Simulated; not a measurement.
System: GdS, space group Fm-3m.

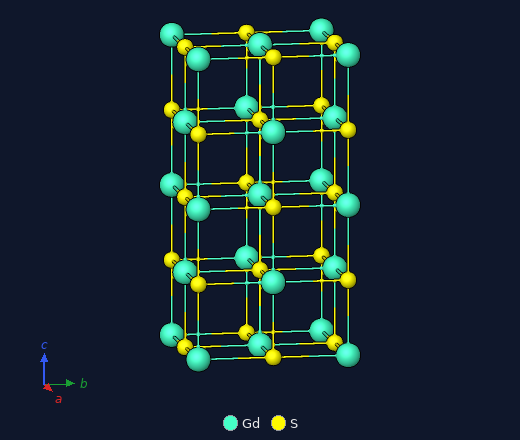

The structure (gadolinium teal, sulfur yellow). 1×1×2 conventional cells are drawn. Some periodic images of atoms are drawn too.

The structure is cubic, space group Fm-3m (No. 225). The conventional cell has a = 5.591 Å, b = 5.591 Å, c = 5.591 Å, α = 90.00°, β = 90.00°, γ = 90.00°. Gd has 6 S at 2.80 Å nearest. S has 6 Gd at 2.80 Å nearest. Farther neighbours and most contacts between anions are not listed.

```
Gd S
1.0
     0.00000    2.79560    2.79560
     5.59120    0.00000    5.59120
     5.59120    2.79560    2.79560
Gd S
2 2
Cartesian
  0.0000 0.0000 0.0000
  2.7956 0.0000 2.7956
  2.7956 2.7956 2.7956
  5.5912 2.7956 5.5912
```

Level of theory: PBEsol with U = 6 eV on Gd f; plane-wave spin-polarised DFT, collinear, default PAW files, self-consistent single point. Settings: cutoff 420 eV, 10×5×10 k-mesh, Fermi-Dirac occupations, smearing width 0.05 eV, initial order antiferro q=(0,1/2,1/2) +-, supercell matrix ([1, 0, 0], [0, 2, 0], [0, 1, 1]), start orbitals atoms, starting moments 7 -7 0 0 μB. Functional: PBEsol with U = 6 eV on Gd f. The cell is a computed entry of a database, at its computed volume; whether it is the phase that this substance takes at low temperature was not checked, so the results belong to this structure alone. The 4f shell is half filled, so it carries no orbital moment to first order.

In doubt: warnings of the run leave room for a lower electronic state, so energies may not be the lowest and differences between runs may mislead.

What does the calculation give for the site moment?

By Hund's rule a half-filled 4f shell holds seven parallel spins, so Gd carries about 7 μB. Opposed moments of equal size cancel, so the cell has no net moment. Symmetry leaves 2 kinds of site among the 4 atoms, and equivalent atoms carry values of equal size. Of the site moment by atom, the largest in size is 7.03 μB, on Gd1.

Site moment by atom:

| atom | site moment (μB) |
| --- | --- |
| Gd1 | 7.03 |
| Gd2 | -7.03 |
| S3 | 0.01 |
| S4 | -0.01 |

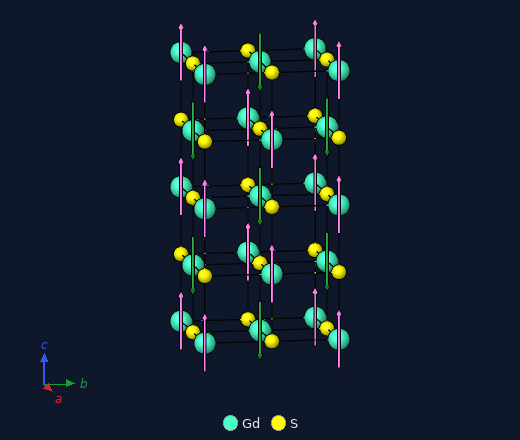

Site moment as arrows, the longest 7.03 μB. Up and down stand for the sign. Arrows give size and sign along the axis of quantisation, drawn up and down the page. The two directions have two colours. 1×1×2 conventional cells are drawn.

The run (SCF, PBEsol+U, spin-polarised, GdS, 4 atoms, k-mesh 10×5×10, cutoff 420 eV) took 4.9 s on 4 threads of Arm Neoverse V2, shared host.

[Logs and program files are shortened in this print: banners, set-up blocks, solver, clock and traceback lines can be left out without a mark of their own.]

[Logs are printed without paths, hosts, clocks, repeated set-up lines and the standing remarks that a program may print on its own settings, such as how far it seeks lower states.]

[Hosts, paths, dates, database ids (printed as entryN), source tags and the programs' standing remarks are cut or masked in the printed files.]

[Where a cell is said to come from a database of computed structures, the database is the Materials Project.]
